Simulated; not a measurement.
System: EuCd2P2, space group P-3m1, 5 atoms in the cell.

```
Cd Eu P
1.0
     4.35415    0.00000    0.00000
    -2.17707    3.77080    0.00000
     0.00000    0.00000    7.15631
Cd Eu P
2 1 2
Direct
  0.66667 0.33333 0.36159
  0.33333 0.66667 0.63841
  0.00000 0.00000 0.00000
  0.66667 0.33333 0.75297
  0.33333 0.66667 0.24703
```

DFT PBE, scalar-relativistic, plane waves, PAW, spin-polarised, 6×6×4 k mesh, Gaussian smearing of 0.1 eV.

How will the Eu f shell be filled?

Counting eigenvalues over 0.6 as filled, Eu has 7 filled f states (f⁷), 7 up and 0 down; the eigenvalues sum to 6.9.

The run may have settled in a state above the lowest, so this need not be the ground state. The k mesh is coarse for this system. Spin-orbit coupling is left out, which matters for Eu. Open shells can settle in several states, and this one need not be the lowest.

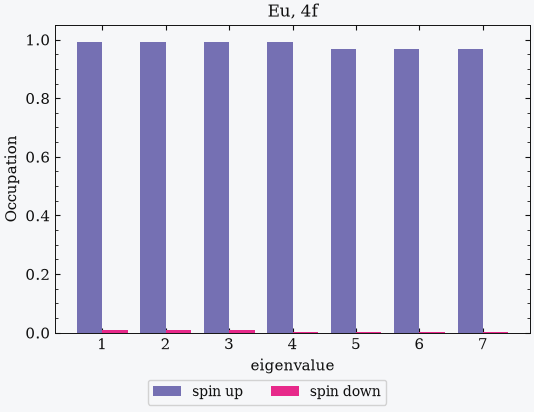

Eigenvalues of the local occupation matrix of the f shell (Löwdin-orthogonalised atomic projectors).

Timing: the PBE single point behind this (5 atoms in its input) took 6.7 s of wall time on 8 threads of Arm Neoverse V1, with a peak memory of 0.71 GiB. The host was shared with other jobs. The program was a development build.
